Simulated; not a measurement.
# Photoemission and inverse photoemission of Li₂HfF₆

Li₂HfF₆ in the trigonal space group P3̄1m, a = 4.975 Å and c = 4.645 Å. An LDA calculation by the program (a plane-wave cutoff of 420 eV and 6 × 6 × 6 k-points); the density of states was taken on 12 × 12 × 10 k-points. Each shell's density of states is weighted with its atomic cross section and its angular factor (linearly polarised light, analyser at 30°) and broadened (Gaussian of 0.15 eV, Lorentzian of 0.1 eV growing by 0.03 eV per eV of depth). The inverse spectrum is the broadened density of empty states without matrix elements.

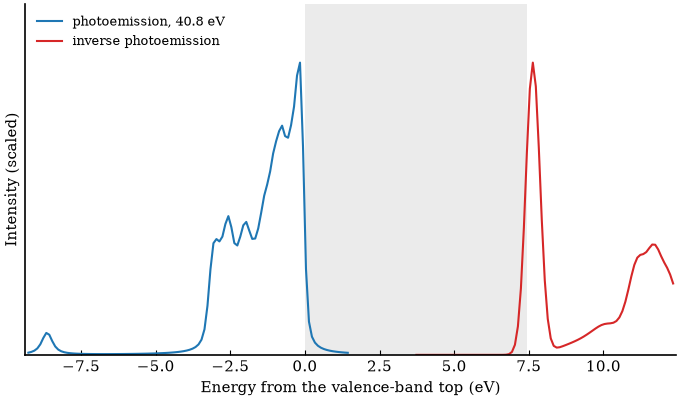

The levels leave a gap of 7.4 eV (shaded). Read at a tenth of each curve's maximum in the plot, the two spectra stand 7.0 eV apart: broadening carries the photoemission edge 0.2 eV into the gap and broadening carries the inverse edge 0.3 eV into the gap. By the density of states the highest filled states are nearly all F 2p (98 %); the lowest empty ones are mainly Hf 5d (78 %) with F 2p (15 %).

LDA puts filled localised shells such as Hf 4f too high; measured ones lie deeper as a rule. LDA as a rule gives too small a gap. Spin–orbit coupling is left out; it splits the Hf 4f level in two, over 1 eV apart. LDA also puts this level too high.

Measured cost: 34 s on 2 threads of Arm Neoverse V1, shared host (SCF, bands and DOS, LDA, Li2HfF6, 9 atoms, k-mesh 6×6×6, cutoff 420 eV, dense mesh 12×12×10).
